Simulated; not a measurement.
## ScS: single-point calculation

System: ScS (Fm-3m, 2 atoms in the cell).
Method: DFT, PBE, plane waves, PAW, no spin polarisation.

The structure derives from an entry of the Crystallography Open Database.

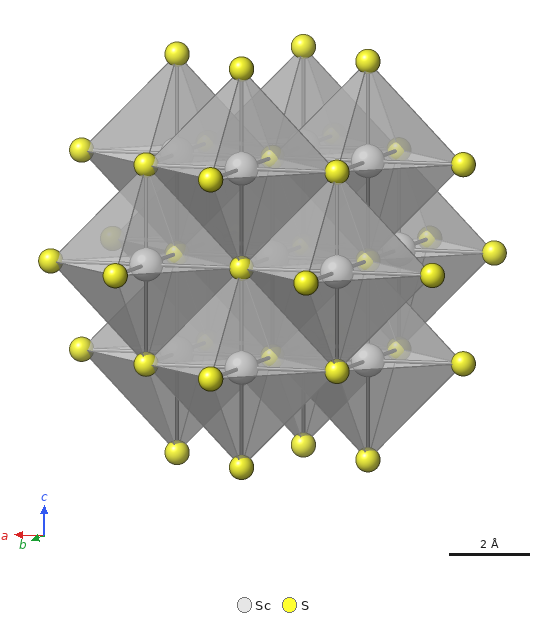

*The structure (polyhedral view of the cell 4 times as large as that of the calculation, set on its symmetry axes, seen at an oblique angle; polyhedra are completed across the faces of the cell).*

Input
```yaml
crystal:
  lattice:
    - [0.0, 2.5292477622, 2.5292477622]
    - [2.5292477622, 0.0, 2.5292477622]
    - [2.5292477622, 2.5292477622, 0.0]
  atoms:
    - { symbol: Sc, position: [0.5, 0.5, 0.5] }
    - { symbol: S, position: [0.0, 0.0, 0.0] }
basis:
  ecutwfc: 420
kpoints:
  mp_grid: { grid: [6, 6, 6] }
hamiltonian:
  xc: pbe
scf:
  occupations: { method: fermi_dirac, width: 0.15 }
output:
  forces: true
  stress: true
  eigenvalues: true
```

Launched with:
```bash
dft run input.yaml --threads 1 --pin off --max-ram 2560MiB --backend cpu --events-out ev --progress --plain --runs-dir out
```

What the program printed
```
band count auto-derived: 14 (N_el = 17.0; filled up to band 9; 13 by the electrons, moments and atoms)
Engine: dft, x86_64-unknown-linux-gnu
Pseudopotentials: kind: paw
Pseudopotential: Sc, paw, valence charge 11, recommended cutoff 420 eV (normal), Sc.paw
Pseudopotential: S, paw, valence charge 6, recommended cutoff 420 eV (normal), S.paw
Functional definition: PBE
  parameter kappa = 0.804
  parameter beta = 0.06672455060314922
  exchange = pbe_x(kappa = kappa, mu = beta*pi^2/3)
  correlation = pbe_c(beta = beta)
Crystal: 2 atoms, lattice volume = 32.360 Å³
Basis set: ecut = 420 eV, 609 PW (Γ), exchange–correlation on 48×48×48 points (8 copies of the dense FFT grid, shifted against one another)
Bands: 14, of which v1, the nominal top of the filled ones, is band 9 counted from 1 (8 counted from 0)
Symmetry: 48 space group operations
Space group: Fm-3m (ITA 225), of the structure as read, at distance tolerance 3.2e-5 Å
k-points: 16 of 216
Non-local potential: Sc, projectors of the file, l = 0: 3, l = 1: 2, l = 2: 3, l = 3: 1
Non-local potential: S, projectors of the file, l = 0: 2, l = 1: 2, l = 2: 2
PAW form: soft (Blöchl's): semilocal exchange-correlation on the pseudo side does not see the compensation charge
PAW one-centre angular grid: Sc, 590 points (default); XC on 64 Gauss nodes
PAW one-centre angular grid: S, 110 points (default); XC on 64 Gauss nodes
Initial density: superposition of atomic densities (neutral atoms: chi_scale 0, normalization atom), corrected by the library's trained network
Initial wavefunctions: pseudopotential atomic-orbital guess
Functional: x = pbe(κ = 0.804, μ = 0.2195149727645171), c = pbe(β = 0.06672455060314922)
SCF iter   1: F=—  HF=-3041.592069 eV  |F-HF|=—  |Δ(HF+E_count)|=         —  Δρ=9.69e-4  dr2=3.41e-4  ethr=1.77e-3  ⟨swp⟩=5.5  Hψ=1157  notcnv=0
preconditioner: auto → none  [metal: Δε(μ)=0.287 eV  Ē_g=9.765 eV  σ=0.150 eV  W_gap=0.43  n_scr=8 (ndim 8)  ℏωp=19.6 eV  f_vac=0.000  D(μ)=0.84/eV (n_scr^D=8)  sad-step TF]
SCF iter   2: F=—  HF=-3041.590624 eV  |F-HF|=—  |Δ(HF+E_count)|=   1.45e-3  Δρ=7.71e-4  dr2=3.24e-4  ethr=2.00e-6  ⟨swp⟩=2.1  Hψ=434  notcnv=0
SCF iter   3: F=—  HF=-3041.590596 eV  |F-HF|=—  |Δ(HF+E_count)|=   2.85e-5  Δρ=1.85e-4  dr2=5.92e-6  ethr=1.90e-6  ⟨swp⟩=2.1  Hψ=287  notcnv=0
SCF iter   4: F=—  HF=-3041.590595 eV  |F-HF|=—  |Δ(HF+E_count)|=   7.32e-7  Δρ=5.00e-5  dr2=6.04e-7  ethr=3.48e-8  ⟨swp⟩=2.7  Hψ=394  notcnv=0
SCF iter   5: F=—  HF=-3041.590595 eV  |F-HF|=—  |Δ(HF+E_count)|=   9.72e-8  Δρ=2.55e-5  dr2=3.15e-7  ethr=3.55e-9  ⟨swp⟩=2.4  Hψ=378  notcnv=0
SCF iter   6: F=-3041.590595 eV  HF=-3041.590595 eV  |F-HF|=2.49e-9  |Δ(HF+E_count)|=   5.02e-8  Δρ=2.81e-6  dr2=3.49e-9  ethr=5.88e-10  ⟨swp⟩=2.6  Hψ=732  notcnv=0
SCF 1 converged in 6 iterations: F = -3041.590595 eV  dr2 = 3.49e-9
  greatest PAW one-centre occupation: 0.998 electrons in one spin orbital (limit 2), on the Sc atom at site 0 (counted from 0), in its partial waves of l = 0
SCF converged after 6 iterations
Free energy (F): -3041.590595 eV
Harris-Foulkes:  -3041.590595 eV  (|F-HF|=2.49e-9)
Internal energy: -3041.527383 eV  (E = F + TS)
E sigma→0 (E₀):  -3041.558989 eV
Entropy (-TS):   -0.063212 eV (-31.606 meV/atom)
Fermi energy:    13.392563 eV
--- Per-component energies (eV) ---
  E_band       = -108.321080
  E_kinetic    = 377.036280
  E_local      = -824.382727  (includes V_loc(G=0)·N_el)
  E_nonlocal   = 111.036034
  E_hartree    = 285.990324
  E_xc         = -205.599300
  E_vxc        = -222.263767  (∫ρ·V_xc dr)
  E_paw        = -1556.337941  (= ΣΔE_a)
  E_vpaw       = -121.728211  (= ΣTr[D̂ρ^β])
  E_aug_tail   = 0.000013  (compensation charges beyond the density's cutoff)
  E_ewald      = -1229.270066
  E_smearing   = -0.063212  (= −TS)
  E_closure    = -0.000000  (closes the sum)
  Σ components = -3041.590595   (vs F -3041.590595, Δ=0.00e0)
--- Forces (eV/Å), atoms counted from 1 ---
  atom   1  Sc     0.00000000    -0.00000000    -0.00000000
  atom   2  S     -0.00000000    -0.00000000     0.00000000
  max |Σ_I F_I| component: 4.44e-29 eV/Å
--- Stress (GPa, compression-positive) ---
       11.386741      -0.000000       0.000000
        0.000000      11.386741       0.000000
        0.000000      -0.000000      11.386741
  P = ⅓ Tr σ = 11.3867 GPa (113.867 kbar)
--- Band table (eV; the first three rows and the last of 16) ---
  k-point 0: bands = ["-36.7128", "-15.3277", "-15.3277", "-15.3277", "-2.4948", "10.4440", "10.4440", "10.4440", "13.0143", "13.0143", "13.0143", "13.5736", "13.5736", "16.6710"]
  k-point 1: bands = ["-36.7068", "-15.3951", "-15.3334", "-15.3334", "-2.1514", "8.8001", "9.5768", "9.5768", "13.4766", "13.4917", "13.4917", "14.8545", "14.8545", "17.9353"]
  k-point 2: bands = ["-36.6946", "-15.5259", "-15.3446", "-15.3446", "-1.3501", "6.5658", "8.5660", "8.5660", "14.2476", "14.5702", "14.5702", "17.0605", "17.0605", "17.8414"]
  k-point 15: bands = ["-36.6809", "-15.5008", "-15.4391", "-15.4173", "-1.0622", "7.0937", "7.9891", "8.0892", "12.9171", "15.3120", "15.3148", "15.9576", "16.1923", "19.3052"]
```

Results in brief

```json
{"quantity": "outcome", "value": "converged"}
{"quantity": "space group (tolerance 0.01 Å)", "value": "Fm-3m (225)"}
{"quantity": "electrons treated", "value": "17"}
{"quantity": "free energy", "value": "−3041.5906 eV"}
{"quantity": "Fermi energy", "value": "13.393 eV"}
{"quantity": "gap on the k-point mesh", "value": "none (metallic)"}
{"quantity": "pressure", "value": "11.39 GPa"}
{"quantity": "largest force (length of the vector)", "value": "under 0.001 eV/Å"}
{"quantity": "hardware", "value": "1 thread of Intel Xeon @ 2.50GHz (Skylake/Cascade Lake), 64 GiB of memory available, shared host"}
{"quantity": "wall time", "value": "0.92 s"}
{"quantity": "peak memory", "value": "0.33 GiB"}
```

Settings chosen away from the usual ones: volume x 0.91. These settings are looser than, or depart from, a standard set-up, so the numbers are not reference values for this system. Results for this metal are sensitive to the k-point mesh. The cell holds an odd number of electrons but the run has no spin polarisation, so it comes out as a metal.
